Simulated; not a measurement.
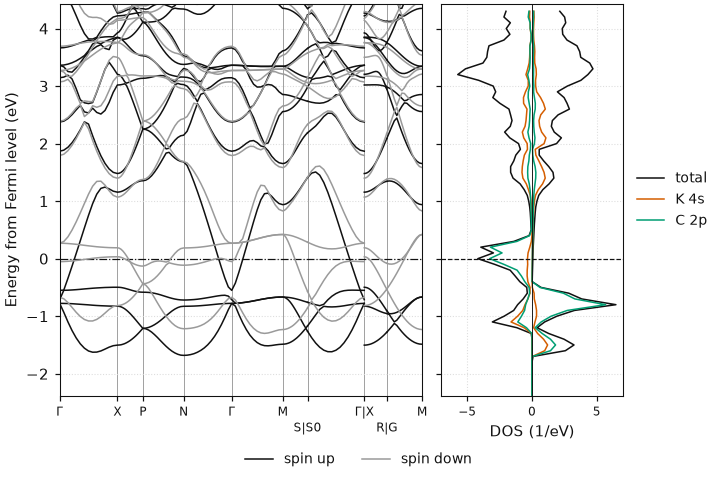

Band structure and density of states. Energies are counted from the Fermi level. The partial curves are projected on Löwdin-orthogonalised atomic shells; they sum to less than the total at higher energies, where shells without a projector contribute. Spin-down states are drawn negative.

> What lattice type does the k path imply?

A body-centred tetragonal lattice: the path Γ–X–P–N–Γ–M–S|S0–Γ|X–R|G–M runs through the special points of its Brillouin zone.

The material is K$_{3}$C, space group I4/mmm, 4 atoms in the cell.

Method: DFT PBE, scalar-relativistic, plane waves, PAW, spin-polarised, 12×12×12 k mesh, 420 eV cutoff.

> Metal, semiconductor or insulator?

A metal: 1 spin-up and 2 spin-down bands cross the Fermi level along this path.

> On which lines of the path do bands cross the Fermi level?

Bands cross the Fermi level on every line of the path.

> What do the unequal spin channels mean for the moment?

The two spin channels differ: the cell has a net moment of 1.0 μB, with spin up in the majority.

The structure is an invented one, so it need not be a known or stable phase.

Cost: the run behind this (4 atoms in its input, 3 SCF iterations) took 1.9 min of wall time on one thread of Arm Neoverse V2, with a peak memory of 0.98 GiB. The command was `dft run input.yaml --threads 1 --pin off --max-ram 2560MiB --backend cpu --events-out ev --progress --plain --runs-dir out`. The host was shared, so the time is rough. The program was a development build.
